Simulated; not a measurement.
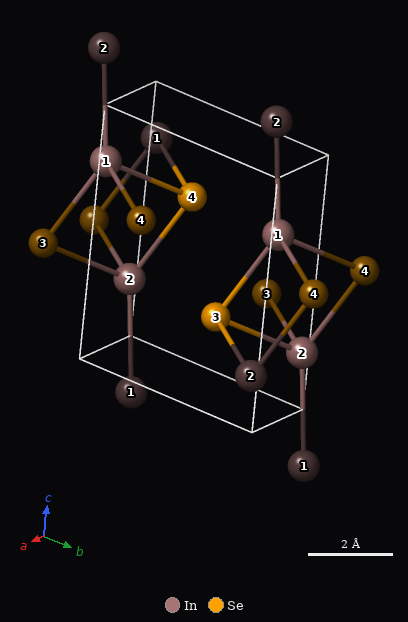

**Figure 1.** The structure (ball-and-stick view of the cell of the calculation, seen slightly off an axis; neighbours outside the cell are drawn fainter; atoms are numbered from 1 in the order of the input). Near neighbours in the crystal (not all of them lie inside the picture): In has 1 In at 2.74 Å and 3 Se at 2.58 to 2.78 Å; Se has 3 In at 2.58 to 2.78 Å.

InSe (charge −0.1): single-point calculation

System: InSe (C2/m, 4 atoms in the cell, total charge −0.1).
Method: DFT PBE, scalar-relativistic, plane waves, PAW, no spin polarisation.

The structure derives from an entry of the Crystallography Open Database. Figures and captions count atoms from 1; the log counts them from 0 in places.

### Input file
```yaml
crystal:
  lattice:
    - [0.0, 4.11, 0.0]
    - [-1.5994149714, 0.0, 4.3236525935]
    - [5.8679031274, -2.055, 0.0]
  atoms:
    - { symbol: In, position: [0.884, 0.005, 0.768] }
    - { symbol: In, position: [0.116, 0.995, 0.232] }
    - { symbol: Se, position: [0.66, 0.642, 0.32] }
    - { symbol: Se, position: [0.34, 0.358, 0.68] }
total_charge: -0.1
basis:
  ecutwfc: 500
  fft_grid_basis: typed
kpoints:
  mp_grid: { grid: [8, 8, 8] }
hamiltonian:
  xc: pbe
  pseudopotentials: { kind: paw }
scf:
  occupations: { method: gaussian, width: 0.05 }
output:
  forces: true
  stress: true
  eigenvalues: true
  bader: true
  write_density: true
  volumetric_format: npy
```

Machine: 2 threads of Intel Xeon (Sapphire Rapids), 32 GiB of memory available, shared host.

Run as:
```bash
dft run input.yaml --threads 2 --pin off --max-ram 4096MiB --backend cpu --events-out ev --progress --plain --runs-dir out
```

### The program's output
```
Engine: dft, x86_64-unknown-linux-gnu
Pseudopotentials: kind: paw
Pseudopotential: In, paw, valence charge 13, recommended cutoff 420 eV (normal), In.paw
Pseudopotential: Se, paw, valence charge 16, recommended cutoff 420 eV (normal), Se.paw
Functional definition: PBE
  parameter kappa = 0.804
  parameter beta = 0.06672455060314922
  exchange = pbe_x(kappa = kappa, mu = beta*pi^2/3)
  correlation = pbe_c(beta = beta)
Crystal: 4 atoms, lattice volume = 104.274 Å³
Basis set: ecut = 500 eV, 2665 PW (Γ), exchange–correlation on 60×72×96 points (8 copies of the dense FFT grid, shifted against one another)
Bands: 35, of which v1, the nominal top of the filled ones, is band 29 counted from 1 (28 counted from 0)
Symmetry: 4 space group operations
Space group: C2/m (ITA 12), of the structure as read, at distance tolerance 4.7e-5 Å
k-points: 150 of 512
Non-local potential: In, projectors of the file, l = 0: 2, l = 1: 2, l = 2: 2, l = 3: 2
Non-local potential: Se, projectors of the file, l = 0: 2, l = 1: 2, l = 2: 3, l = 3: 1
PAW form: soft (Blöchl's): semilocal exchange-correlation on the pseudo side does not see the compensation charge
PAW one-centre angular grid: In, 590 points (default); XC on 64 Gauss nodes
PAW one-centre angular grid: Se, 590 points (default); XC on 64 Gauss nodes
Initial density: superposition of atomic densities (neutral atoms scaled as one to the charged cell's electrons: chi_scale 0, normalization atom), corrected by the library's trained network
Initial wavefunctions: pseudopotential atomic-orbital guess
Functional: x = pbe(κ = 0.804, μ = 0.2195149727645171), c = pbe(β = 0.06672455060314922)
SCF iter   1: F=—  HF=-22134.670773 eV  |F-HF|=—  |Δ(HF+E_count)|=         —  Δρ=4.94e-3  dr2=3.34e-2  ethr=1.77e-3  ⟨swp⟩=7.1  Hψ=22492  notcnv=0
preconditioner: auto → LDOS  [metal: Δε(μ)=0.009 eV  Ē_g=13.938 eV  σ=0.050 eV  W_gap=0.11  n_scr=32 (ndim 8)  ℏωp=22.4 eV  f_vac=0.015  D(μ)=1.29/eV (n_scr^D=4)  β→1.0]
SCF iter   2: F=—  HF=-22134.657866 eV  |F-HF|=—  |Δ(HF+E_count)|=   1.29e-2  Δρ=2.58e-3  dr2=7.66e-3  ethr=5.75e-5  ⟨swp⟩=2.5  Hψ=10059  notcnv=0  defer=225
SCF iter   3: F=—  HF=-22134.655162 eV  |F-HF|=—  |Δ(HF+E_count)|=   2.70e-3  Δρ=6.96e-4  dr2=6.32e-4  ethr=1.32e-5  ⟨swp⟩=2.0  Hψ=10051  notcnv=0  defer=225
SCF iter   4: F=—  HF=-22134.654911 eV  |F-HF|=—  |Δ(HF+E_count)|=   2.51e-4  Δρ=1.42e-4  dr2=1.60e-5  ethr=1.09e-6  ⟨swp⟩=2.0  Hψ=7890  notcnv=0  defer=225
SCF iter   5: F=—  HF=-22134.654914 eV  |F-HF|=—  |Δ(HF+E_count)|=   3.11e-6  Δρ=5.65e-5  dr2=5.11e-6  ethr=2.75e-8  ⟨swp⟩=2.2  Hψ=8250  notcnv=0  defer=225
SCF iter   6: F=—  HF=-22134.654914 eV  |F-HF|=—  |Δ(HF+E_count)|=   2.33e-7  Δρ=1.42e-5  dr2=1.68e-7  ethr=8.79e-9  ⟨swp⟩=2.0  Hψ=7890  notcnv=0  defer=225
SCF iter   7: F=-22134.654914 eV  HF=-22134.654914 eV  |F-HF|=3.41e-8  |Δ(HF+E_count)|=   2.82e-7  Δρ=4.72e-6  dr2=3.44e-8  ethr=1.72e-10  ⟨swp⟩=9.8  Hψ=23496  notcnv=0
SCF 1 converged in 7 iterations: F = -22134.654914 eV  dr2 = 3.44e-8
  greatest PAW one-centre occupation: 1.000 electrons in one spin orbital (limit 2), on the Se atom at site 3 (counted from 0), in its partial waves of l = 2
SCF converged after 7 iterations
Free energy (F): -22134.654914 eV
Harris-Foulkes:  -22134.654914 eV  (|F-HF|=3.41e-8)
Internal energy: -22134.653336 eV  (E = F + TS)
E sigma→0 (E₀):  -22134.654125 eV
Entropy (-TS):   -0.001578 eV (-0.395 meV/atom)
Fermi energy:    9.745240 eV
--- Per-component energies (eV) ---
  E_band       = -826.265704
  E_kinetic    = 724.734346
  E_local      = -7309.649490  (includes V_loc(G=0)·N_el)
  E_nonlocal   = -457.266075
  E_hartree    = 3390.175276
  E_xc         = -640.803205
  E_vxc        = -397.178654  (∫ρ·V_xc dr)
  E_paw        = -12131.514761  (= ΣΔE_a)
  E_vpaw       = -167.257586  (= ΣTr[D̂ρ^β])
  E_aug_tail   = -0.000399  (compensation charges beyond the density's cutoff)
  E_ewald      = -5710.329028
  E_smearing   = -0.001578  (= −TS)
  E_closure    = -0.000000  (closes the sum)
  E_deformation_potential = -1.430758  (in the stress; not in F)
  Σ components = -22134.654914   (vs F -22134.654914, Δ=0.00e0)
--- Forces (eV/Å), atoms counted from 1 ---
  atom   1  In    -0.11229679    -0.00000000     0.51151531
  atom   2  In     0.11229679     0.00000000    -0.51151531
  atom   3  Se    -0.84028123     0.00000000    -0.24168461
  atom   4  Se     0.84028123    -0.00000000     0.24168461
  max |Σ_I F_I| component: 0.00e0 eV/Å
--- Stress (GPa, compression-positive) ---
        6.289044      -0.000000       2.556020
       -0.000000       1.401375      -0.000000
        2.556037      -0.000000       2.196390
  P = ⅓ Tr σ = 3.2956 GPa (32.956 kbar)
--- Band table (eV; the first three rows and the last of 150) ---
  k-point 0: bands = ["-38.6497", "-38.6492", "-38.6403", "-38.6397", "-38.6353", "-38.6348", "-38.6094", "-38.6088", "-38.6070", "-38.6067", "-6.1989", "-6.1600", "-5.8594", "-5.8387", "-5.7970", "-5.7920", "-5.7697", "-5.6909", "-5.6776", "-5.5249", "-4.9633", "-2.9635", "3.8265", "4.4180", "4.5046", "5.7046", "6.2062", "6.7216", "7.3488", "11.2759", "11.9923", "12.8642", "13.1163", "13.7953", "13.8746"]
  k-point 1: bands = ["-38.6498", "-38.6492", "-38.6403", "-38.6397", "-38.6353", "-38.6348", "-38.6094", "-38.6088", "-38.6070", "-38.6067", "-6.2209", "-6.1261", "-5.8771", "-5.8414", "-5.7959", "-5.7934", "-5.7660", "-5.6986", "-5.6584", "-5.5223", "-4.9395", "-3.0180", "3.3381", "4.4135", "5.1183", "5.8239", "6.1270", "6.8491", "7.4430", "10.8490", "11.8516", "12.9840", "13.2167", "13.6393", "14.2218"]
  k-point 2: bands = ["-38.6499", "-38.6490", "-38.6404", "-38.6396", "-38.6354", "-38.6348", "-38.6094", "-38.6088", "-38.6070", "-38.6067", "-6.2455", "-6.0671", "-5.9107", "-5.8479", "-5.8021", "-5.7886", "-5.7598", "-5.7228", "-5.6216", "-5.5154", "-4.8701", "-3.1590", "2.8022", "4.5230", "5.4517", "5.9716", "6.6468", "7.1233", "7.6352", "10.0023", "11.6948", "12.9201", "13.4618", "13.5034", "14.4130"]
  k-point 149: bands = ["-38.6498", "-38.6490", "-38.6402", "-38.6400", "-38.6351", "-38.6349", "-38.6092", "-38.6092", "-38.6067", "-38.6067", "-6.2330", "-6.1720", "-6.0086", "-5.8839", "-5.8583", "-5.7682", "-5.7350", "-5.6806", "-5.6804", "-5.4735", "-3.5151", "-3.3192", "3.0752", "3.3090", "4.2873", "4.7304", "6.1390", "6.1789", "7.2064", "9.6463", "12.0406", "12.1682", "14.3084", "15.1953", "15.6109"]
--- Bader charges: 4 sites ---
  site symbol  charge [e]  shift [e]
     0     In      0.7351     0.0011
     1     In      0.7351     0.0011
     2     Se     -0.7851     0.0011
     3     Se     -0.7851     0.0011
  estimated error of the sums over rays = 2.8e-4 e
```

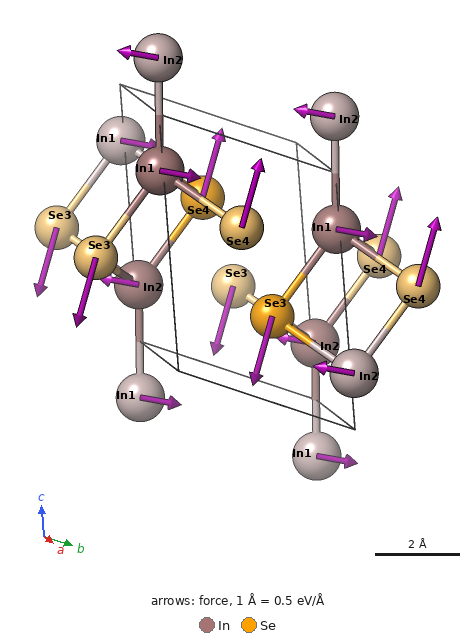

**Figure 2.** Forces on the atoms as pink arrows (ball-and-stick view of the cell of the calculation, seen slightly off an axis; neighbours outside the cell are drawn fainter; atoms are numbered from 1 in the order of the input). The largest act on Se3, Se4 (0.87 eV/Å); In1, In2 (0.52 eV/Å). The geometry is not a stationary point of this energy.

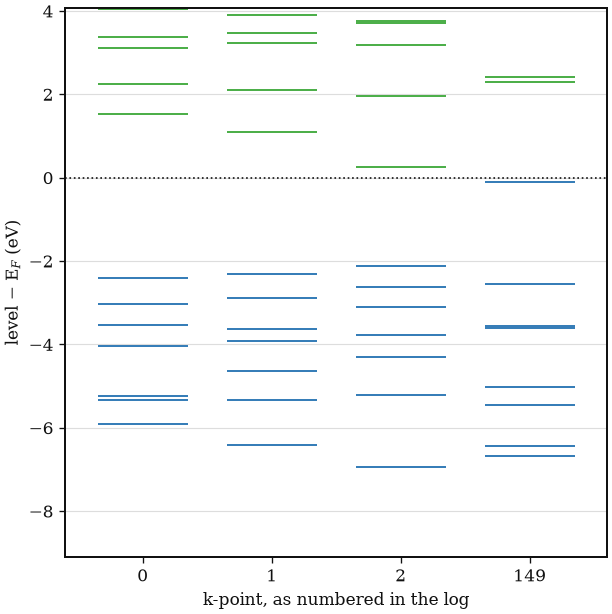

**Figure 3.** Kohn–Sham levels near the Fermi level (dotted) at the few k-points that the log prints; levels within 0.02 eV of each other stand side by side. The system is metallic on the full mesh.

### Results in brief

| quantity | value |
| --- | --- |
| outcome | converged |
| space group (tolerance 0.01 Å) | C2/m (12) |
| electrons treated | 58.100 |
| free energy | −22134.6549 eV |
| Fermi energy | 9.745 eV |
| gap on the k-point mesh | none (metallic) |
| pressure | 3.30 GPa |
| largest force (length of the vector) | 0.874 eV/Å |
| wall time | 30 s (CPU time 59 s) |
| peak memory | 0.8 GiB |
